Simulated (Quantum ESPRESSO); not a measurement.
# CoCN: band-structure run

- system: CoCN (3 atoms in the cell)
- method: Kohn-Sham DFT of a periodic cell, LDA, GBRV 1.5 LDA, spin-polarised (Quantum ESPRESSO 7.5)

The structure derives from a Materials Project entry.

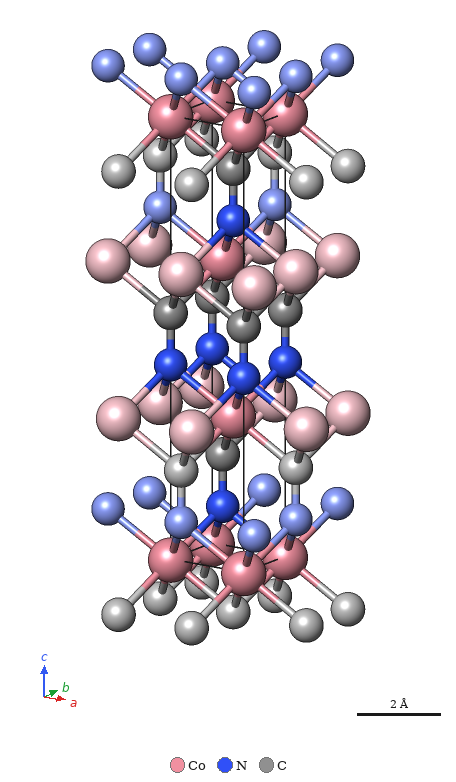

**Figure 1.** The structure as given in the input (ball-and-stick view of the cell 3 times as large as that of the calculation, set on its symmetry axes, seen slightly off an axis; neighbours outside the cell are drawn fainter). Near neighbours in the crystal (not all of them lie inside the picture): Co has 3 C at 2.00 Å and 3 N at 1.99 Å; N has 1 C at 1.27 Å and 3 Co at 1.99 Å; C has 3 Co at 2.00 Å and 1 N at 1.27 Å.

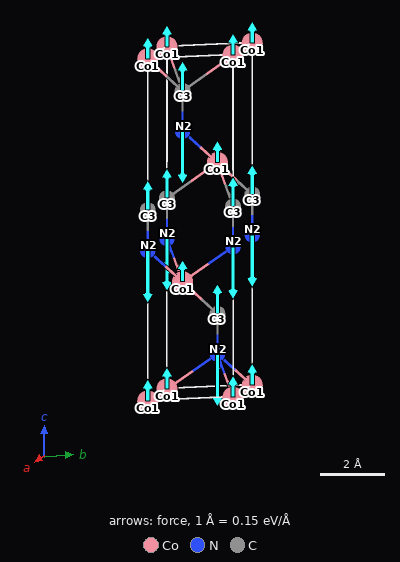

**Figure 2.** Forces on the atoms as teal arrows (ball-and-stick view of the cell 3 times as large as that of the calculation, set on its symmetry axes, seen slightly off an axis; atoms are numbered from 1 in the order of the input). The largest act on N2 (0.25 eV/Å); C3 (0.15 eV/Å); Co1 (0.11 eV/Å). The geometry is not a stationary point of this energy.

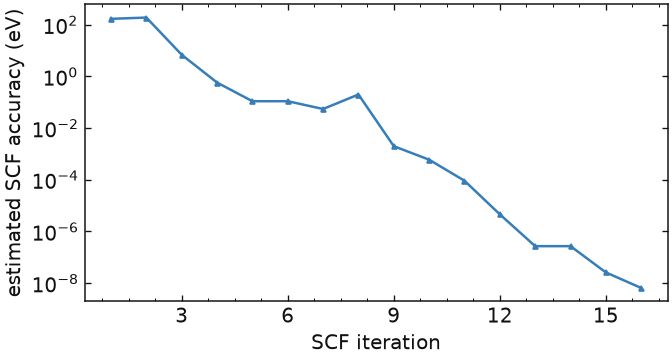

**Figure 3.** Convergence of the self-consistent field: estimated SCF accuracy against the iteration. The field takes 16 iterations in all.

The input and output of the run follow.

## Input file
```
&CONTROL
  calculation = 'scf'
  prefix = 'pwscf'
  outdir = './tmp'
  pseudo_dir = './pseudo'
  tprnfor = .true.
  tstress = .true.
  disk_io = 'low'
/
&SYSTEM
  ibrav = 0
  celldm(1) = 8
  nat = 3
  ntyp = 3
  ecutwfc = 56
  ecutrho = 448
  nbnd = 23
  occupations = 'smearing'
  smearing = 'fd'
  degauss = 0.00367493
  nspin = 2
  starting_magnetization(1) = 0.1176
  starting_magnetization(2) = 0
  starting_magnetization(3) = 0
/
&ELECTRONS
  conv_thr = 6d-10
  electron_maxstep = 120
  mixing_beta = 0.3
/
ATOMIC_SPECIES
Co    58.9332 co_lda_v1.2.uspp.F.UPF
N     14.0070 n_lda_v1.2.uspp.F.UPF
C     12.0110 c_lda_v1.2.uspp.F.UPF
CELL_PARAMETERS alat
  0.3311717230811   0.1912020834710   0.8520391954438
 -0.3311717230811   0.1912020834710   0.8520391954438
  0.0000000000000  -0.3824041669419   0.8520391954438
ATOMIC_POSITIONS crystal
Co     0.0025050000    0.0025050000    0.0025050000
N      0.5618340000    0.5618340000    0.5618340000
C      0.4448776700    0.4448776700    0.4448776700
K_POINTS automatic
11 11 11 0 0 0
```

## File bands.in
```
&CONTROL
  calculation = 'bands'
  prefix = 'pwscf'
  outdir = './tmp'
  pseudo_dir = './pseudo'
  disk_io = 'low'
  verbosity = 'high'
/
&SYSTEM
  ibrav = 0
  celldm(1) = 8
  nat = 3
  ntyp = 3
  ecutwfc = 56
  ecutrho = 448
  nbnd = 23
  occupations = 'smearing'
  smearing = 'fd'
  degauss = 0.00367493
  nspin = 2
  starting_magnetization(1) = 0.1176
  starting_magnetization(2) = 0
  starting_magnetization(3) = 0
/
&ELECTRONS
  conv_thr = 1d-08
  electron_maxstep = 120
  mixing_beta = 0.3
  diago_full_acc = .true.
  startingwfc = 'random'
/
ATOMIC_SPECIES
Co    58.9332 co_lda_v1.2.uspp.F.UPF
N     14.0070 n_lda_v1.2.uspp.F.UPF
C     12.0110 c_lda_v1.2.uspp.F.UPF
CELL_PARAMETERS alat
  0.3311717230811   0.1912020834710   0.8520391954438
 -0.3311717230811   0.1912020834710   0.8520391954438
  0.0000000000000  -0.3824041669419   0.8520391954438
ATOMIC_POSITIONS crystal
Co     0.0025050000    0.0025050000    0.0025050000
N      0.5618340000    0.5618340000    0.5618340000
C      0.4448776700    0.4448776700    0.4448776700
K_POINTS crystal
60
 0.0000000000  0.0000000000  0.0000000000 1
 0.0625000000  0.0000000000  0.0000000000 1
 0.1250000000  0.0000000000  0.0000000000 1
 0.1875000000  0.0000000000  0.0000000000 1
 0.2500000000  0.0000000000  0.0000000000 1
 0.3125000000  0.0000000000  0.0000000000 1
 0.3750000000  0.0000000000  0.0000000000 1
 0.4375000000  0.0000000000  0.0000000000 1
 0.5000000000  0.0000000000  0.0000000000 1
 0.5000000000  0.0400476965 -0.0400476965 1
 0.5000000000  0.0800953931 -0.0800953931 1
 0.5000000000  0.1201430896 -0.1201430896 1
 0.5000000000  0.1601907861 -0.1601907861 1
 0.5000000000  0.2002384827 -0.2002384827 1
 0.7997615173  0.5000000000  0.2002384827 1
 0.7622913277  0.5000000000  0.2377086723 1
 0.7248211380  0.5000000000  0.2751788620 1
 0.6873509483  0.5000000000  0.3126490517 1
 0.6498807587  0.5000000000  0.3501192413 1
 0.6124105690  0.5000000000  0.3875894310 1
 0.5749403793  0.5000000000  0.4250596207 1
 0.5374701897  0.5000000000  0.4625298103 1
 0.5000000000  0.5000000000  0.5000000000 1
 0.4000000000  0.4000000000  0.4000000000 1
 0.3000000000  0.3000000000  0.3000000000 1
 0.2000000000  0.2000000000  0.2000000000 1
 0.1000000000  0.1000000000  0.1000000000 1
 0.0000000000  0.0000000000  0.0000000000 1
 0.0318290219  0.0000000000 -0.0318290219 1
 0.0636580439  0.0000000000 -0.0636580439 1
 0.0954870658  0.0000000000 -0.0954870658 1
 0.1273160878  0.0000000000 -0.1273160878 1
 0.1591451097  0.0000000000 -0.1591451097 1
 0.1909741316  0.0000000000 -0.1909741316 1
 0.2228031536  0.0000000000 -0.2228031536 1
 0.2546321755  0.0000000000 -0.2546321755 1
 0.2864611975  0.0000000000 -0.2864611975 1
 0.3182902194  0.0000000000 -0.3182902194 1
 0.3501192413  0.0000000000 -0.3501192413 1
 0.6498807587  0.3501192413  0.0000000000 1
 0.6124105690  0.3875894310  0.0000000000 1
 0.5749403793  0.4250596207  0.0000000000 1
 0.5374701897  0.4625298103  0.0000000000 1
 0.5000000000  0.5000000000  0.0000000000 1
 0.5749403793  0.5749403793  0.1001192413 1
 0.6498807587  0.6498807587  0.2002384827 1
 0.6332273410  0.6332273410  0.2335453179 1
 0.6165739234  0.6165739234  0.2668521532 1
 0.5999205058  0.5999205058  0.3001589885 1
 0.5832670881  0.5832670881  0.3334658237 1
 0.5666136705  0.5666136705  0.3667726590 1
 0.5499602529  0.5499602529  0.4000794942 1
 0.5333068353  0.5333068353  0.4333863295 1
 0.5166534176  0.5166534176  0.4666931647 1
 0.5000000000  0.5000000000  0.5000000000 1
 0.5000000000  0.0000000000  0.0000000000 1
 0.5749403793  0.0875298103  0.0875298103 1
 0.6498807587  0.1750596207  0.1750596207 1
 0.7248211380  0.2625894310  0.2625894310 1
 0.7997615173  0.3501192413  0.3501192413 1
```

Launched with:
```bash
OMP_NUM_THREADS=1 mpirun -n 2 pw.x -nk 2 -in pw.in > pw.out
OMP_NUM_THREADS=1 mpirun -n 2 pw.x -nk 2 -in bands.in > bands.out
```

## Log
```
This program is part of the open-source Quantum ESPRESSO suite
     for quantum simulation of materials; please cite
         "P. Giannozzi et al., J. Phys.:Condens. Matter 21 395502 (2009);
         "P. Giannozzi et al., J. Phys.:Condens. Matter 29 465901 (2017);
         "P. Giannozzi et al., J. Chem. Phys. 152 154105 (2020);
          URL
     in publications or presentations arising from this work. More details at

     Message from routine setup:
     using ibrav=0 with symmetry is DISCOURAGED, use correct ibrav instead

     K-points division:     npool     =       2
     Subspace diagonalization in iterative solution of the eigenvalue problem:
     a serial algorithm will be used

     G-vector sticks info
     --------------------
     sticks:   dense  smooth     PW     G-vecs:    dense   smooth      PW
     Sum        1319     661    229                26547     9417    1873

     Using Slab Decomposition

     bravais-lattice index     =            0
     lattice parameter (alat)  =       8.0000  a.u.
     unit-cell volume          =     165.7397 (a.u.)^3
     number of atoms/cell      =            3
     number of atomic types    =            3
     number of electrons       =        26.00
     number of Kohn-Sham states=           23
     kinetic-energy cutoff     =      56.0000  Ry
     charge density cutoff     =     448.0000  Ry
     scf convergence threshold =      6.0E-10
     mixing beta               =       0.3000
     number of iterations used =            8  plain     mixing
     Exchange-correlation= SLA  PZ   NOGX NOGC
                           (   1   1   0   0   0   0   0)

     celldm(1)=   8.000000  celldm(2)=   0.000000  celldm(3)=   0.000000
     celldm(4)=   0.000000  celldm(5)=   0.000000  celldm(6)=   0.000000

     crystal axes: (cart. coord. in units of alat)
               a(1) = (   0.331172   0.191202   0.852039 )
               a(2) = (  -0.331172   0.191202   0.852039 )
               a(3) = (   0.000000  -0.382404   0.852039 )

     reciprocal axes: (cart. coord. in units 2 pi/alat)
               b(1) = (  1.509791  0.871678  0.391218 )
               b(2) = ( -1.509791  0.871678  0.391218 )
               b(3) = (  0.000000 -1.743356  0.391218 )

     PseudoPot. # 1 for Co read from file:
     co_lda_v1.2.uspp.F.UPF
     Pseudo is Ultrasoft + core correction, Zval = 17.0
     Generated by new atomic code, or converted to UPF format
     Using radial grid of  863 points,  6 beta functions with:
                l(1) =   0
                l(2) =   0
                l(3) =   1
                l(4) =   1
                l(5) =   2
                l(6) =   2
     Q(r) pseudized with  8 coefficients,  rinner =    1.200   1.200   1.200
                                                       1.200   1.200

     PseudoPot. # 2 for N  read from file:
     n_lda_v1.2.uspp.F.UPF
     Pseudo is Ultrasoft + core correction, Zval =  5.0
     Generated by new atomic code, or converted to UPF format
     Using radial grid of  729 points,  4 beta functions with:
                l(1) =   0
                l(2) =   0
                l(3) =   1
                l(4) =   1
     Q(r) pseudized with  8 coefficients,  rinner =    0.900   0.900   0.900

     PseudoPot. # 3 for C  read from file:
     c_lda_v1.2.uspp.F.UPF
     Pseudo is Ultrasoft + core correction, Zval =  4.0
     Generated by new atomic code, or converted to UPF format
     Using radial grid of  721 points,  4 beta functions with:
                l(1) =   0
                l(2) =   0
                l(3) =   1
                l(4) =   1
     Q(r) pseudized with  8 coefficients,  rinner =    1.100   1.100   1.100

     atomic species   valence    mass     pseudopotential
     Co               17.00    58.93320     Co( 1.00)
     N                 5.00    14.00700     N ( 1.00)
     C                 4.00    12.01100     C ( 1.00)

     Starting magnetic structure
     atomic species   magnetization
     Co              0.118
     N               0.000
     C               0.000

      6 Sym. Ops. (no inversion) found

   Cartesian axes

     site n.     atom                  positions (alat units)
         1        Co     tau(   1) = (  -0.0000000   0.0000000   0.0064031  )
         2        N      tau(   2) = (   0.0000000   0.0000000   1.4361138  )
         3        C      tau(   3) = (  -0.0000000   0.0000000   1.1371596  )

     number of k points=   146  Fermi-Dirac smearing, width (Ry)=  0.0037

     Number of k-points >= 100: set verbosity='high' to print them.

     Dense  grid:    26547 G-vectors     FFT dimensions: (  54,  54,  54)

     Smooth grid:     9417 G-vectors     FFT dimensions: (  36,  36,  36)

     Check: negative core charge=   -0.000020
     Generating pointlists ...
     new r_m :   0.1941 (alat units)  1.5531 (a.u.) for type    1
     new r_m :   0.1233 (alat units)  0.9865 (a.u.) for type    2
     new r_m :   0.1233 (alat units)  0.9865 (a.u.) for type    3

     Initial potential from superposition of free atoms

     starting charge      25.0000, renormalised to      26.0000
     Starting wfcs are   21 randomized atomic wfcs +    2 random wfcs

     Self-consistent Calculation

     iteration #  1     ecut=    56.00 Ry     beta= 0.30
     Davidson diagonalization with overlap
     ethr =  1.00E-02,  avg # of iterations =  4.5

     total energy              =    -325.60074210 Ry
     estimated scf accuracy    <      12.60296472 Ry

     total magnetization       =     1.28 Bohr mag/cell
     absolute magnetization    =     1.36 Bohr mag/cell

     iteration #  2     ecut=    56.00 Ry     beta= 0.30
     Davidson diagonalization with overlap
     ethr =  1.00E-02,  avg # of iterations =  2.3

     total energy              =    -329.00169722 Ry
     estimated scf accuracy    <      14.04707811 Ry

     total magnetization       =     0.09 Bohr mag/cell
     absolute magnetization    =     0.15 Bohr mag/cell

     iteration #  3     ecut=    56.00 Ry     beta= 0.30
     Davidson diagonalization with overlap
     ethr =  1.00E-02,  avg # of iterations =  2.0

     total energy              =    -329.93555320 Ry
     estimated scf accuracy    <       0.50660106 Ry

     total magnetization       =     0.56 Bohr mag/cell
     absolute magnetization    =     0.65 Bohr mag/cell

     iteration #  4     ecut=    56.00 Ry     beta= 0.30
     Davidson diagonalization with overlap
     ethr =  1.95E-03,  avg # of iterations =  1.1

     total energy              =    -329.95917683 Ry
     estimated scf accuracy    <       0.04250643 Ry

     total magnetization       =     0.77 Bohr mag/cell
     absolute magnetization    =     0.85 Bohr mag/cell

     iteration #  5     ecut=    56.00 Ry     beta= 0.30
     Davidson diagonalization with overlap
     ethr =  1.63E-04,  avg # of iterations =  1.9

     total energy              =    -329.96539862 Ry
     estimated scf accuracy    <       0.00825626 Ry

     total magnetization       =     0.63 Bohr mag/cell
     absolute magnetization    =     0.72 Bohr mag/cell

     iteration #  6     ecut=    56.00 Ry     beta= 0.30
     Davidson diagonalization with overlap
     ethr =  3.18E-05,  avg # of iterations =  2.0

     total energy              =    -329.96788279 Ry
     estimated scf accuracy    <       0.00797421 Ry

     total magnetization       =     0.50 Bohr mag/cell
     absolute magnetization    =     0.60 Bohr mag/cell

     iteration #  7     ecut=    56.00 Ry     beta= 0.30
     Davidson diagonalization with overlap
     ethr =  3.07E-05,  avg # of iterations =  1.0

     total energy              =    -329.97005181 Ry
     estimated scf accuracy    <       0.00405940 Ry

     total magnetization       =     0.24 Bohr mag/cell
     absolute magnetization    =     0.35 Bohr mag/cell

     iteration #  8     ecut=    56.00 Ry     beta= 0.30
     Davidson diagonalization with overlap
     ethr =  1.56E-05,  avg # of iterations =  1.6

     total energy              =    -329.97078202 Ry
     estimated scf accuracy    <       0.01464562 Ry

     total magnetization       =     0.02 Bohr mag/cell
     absolute magnetization    =     0.06 Bohr mag/cell

     iteration #  9     ecut=    56.00 Ry     beta= 0.30
     Davidson diagonalization with overlap
     ethr =  1.56E-05,  avg # of iterations =  1.5

     total energy              =    -329.97235241 Ry
     estimated scf accuracy    <       0.00014828 Ry

     total magnetization       =    -0.00 Bohr mag/cell
     absolute magnetization    =     0.02 Bohr mag/cell

     iteration # 10     ecut=    56.00 Ry     beta= 0.30
     Davidson diagonalization with overlap
     ethr =  5.70E-07,  avg # of iterations =  2.2

     total energy              =    -329.97237657 Ry
     estimated scf accuracy    <       0.00004435 Ry

     total magnetization       =     0.01 Bohr mag/cell
     absolute magnetization    =     0.02 Bohr mag/cell

     iteration # 11     ecut=    56.00 Ry     beta= 0.30
     Davidson diagonalization with overlap
     ethr =  1.71E-07,  avg # of iterations =  1.0

     total energy              =    -329.97238579 Ry
     estimated scf accuracy    <       0.00000678 Ry

     total magnetization       =     0.00 Bohr mag/cell
     absolute magnetization    =     0.01 Bohr mag/cell

     iteration # 12     ecut=    56.00 Ry     beta= 0.30
     Davidson diagonalization with overlap
     ethr =  2.61E-08,  avg # of iterations =  1.1

     total energy              =    -329.97238684 Ry
     estimated scf accuracy    <       0.00000034 Ry

     total magnetization       =    -0.00 Bohr mag/cell
     absolute magnetization    =     0.00 Bohr mag/cell

     iteration # 13     ecut=    56.00 Ry     beta= 0.30
     Davidson diagonalization with overlap
     ethr =  1.32E-09,  avg # of iterations =  2.0

     total energy              =    -329.97238698 Ry
     estimated scf accuracy    <       0.00000002 Ry

     total magnetization       =    -0.00 Bohr mag/cell
     absolute magnetization    =     0.00 Bohr mag/cell

     iteration # 14     ecut=    56.00 Ry     beta= 0.30
     Davidson diagonalization with overlap
     ethr =  8.97E-11,  avg # of iterations =  2.0

     total energy              =    -329.97238701 Ry
     estimated scf accuracy    <       0.00000002 Ry

     total magnetization       =     0.00 Bohr mag/cell
     absolute magnetization    =     0.00 Bohr mag/cell

     iteration # 15     ecut=    56.00 Ry     beta= 0.30
     Davidson diagonalization with overlap
     ethr =  8.65E-11,  avg # of iterations =  1.2

     total energy              =    -329.97238702 Ry
     estimated scf accuracy    <          1.9E-09 Ry

     total magnetization       =     0.00 Bohr mag/cell
     absolute magnetization    =     0.00 Bohr mag/cell

     iteration # 16     ecut=    56.00 Ry     beta= 0.30
     Davidson diagonalization with overlap
     ethr =  7.22E-12,  avg # of iterations =  1.4

     Magnetic moment per site  (integrated on atomic sphere of radius R)
     atom   1 (R=0.194)  charge= 14.4182  magn=  0.0000
     atom   2 (R=0.123)  charge=  2.1384  magn=  0.0000
     atom   3 (R=0.123)  charge=  1.2227  magn= -0.0000

     End of self-consistent calculation

     Number of k-points >= 100: set verbosity='high' to print the bands.

     the Fermi energy is    13.2669 ev

!    total energy              =    -329.97238702 Ry
     estimated scf accuracy    <          4.8E-10 Ry
     smearing contrib. (-TS)   =      -0.00059124 Ry
     internal energy E=F+TS    =    -329.97179579 Ry

     The total energy is F=E-TS. E is the sum of the following terms:
     one-electron contribution =    -198.49642739 Ry
     hartree contribution      =     113.84605436 Ry
     xc contribution           =     -41.08579203 Ry
     ewald contribution        =    -204.23563073 Ry

     total magnetization       =     0.00 Bohr mag/cell
     absolute magnetization    =     0.00 Bohr mag/cell

     convergence has been achieved in  16 iterations

     Forces acting on atoms (cartesian axes, Ry/au):

     atom    1 type  1   force =    -0.00000000    0.00000000   -0.00421482
     atom    2 type  2   force =     0.00000000    0.00000000    0.00990875
     atom    3 type  3   force =    -0.00000000    0.00000000   -0.00569393

     Total force =     0.012181     Total SCF correction =     0.000069

     Computing stress (Cartesian axis) and pressure

          total   stress  (Ry/bohr**3)                   (kbar)     P=     -172.53
  -0.00113699   0.00000000  -0.00000000         -167.26        0.00       -0.00
   0.00000000  -0.00113699   0.00000000            0.00     -167.26        0.00
  -0.00000000   0.00000000  -0.00124455           -0.00        0.00     -183.08

=------------------------------------------------------------------------------=
   JOB DONE.
=------------------------------------------------------------------------------=
```

## Summary

| quantity | value |
| --- | --- |
| outcome | converged |
| space group (tolerance 0.01 Å) | R3m (160) |
| electrons treated | 26 |
| free energy | −4489.5030 eV |
| Fermi energy of the self-consistent step | 13.267 eV |
| gap on the k-point mesh | none (metallic) |
| net moment of the cell | 0.00 μB |
| integrated absolute moment | 0.00 μB |
| pressure | −17.25 GPa |
| largest force (length of the vector) | 0.255 eV/Å |
| hardware | 2 threads of AMD EPYC (Zen 5), 32 GiB of memory available, shared host |
| wall time | 64 s (CPU time 2.1 min) |
| peak memory | 0.36 GiB |

## Remarks

The cell is under a tension of 17.3 GPa at this level, so it is not at its equilibrium volume.
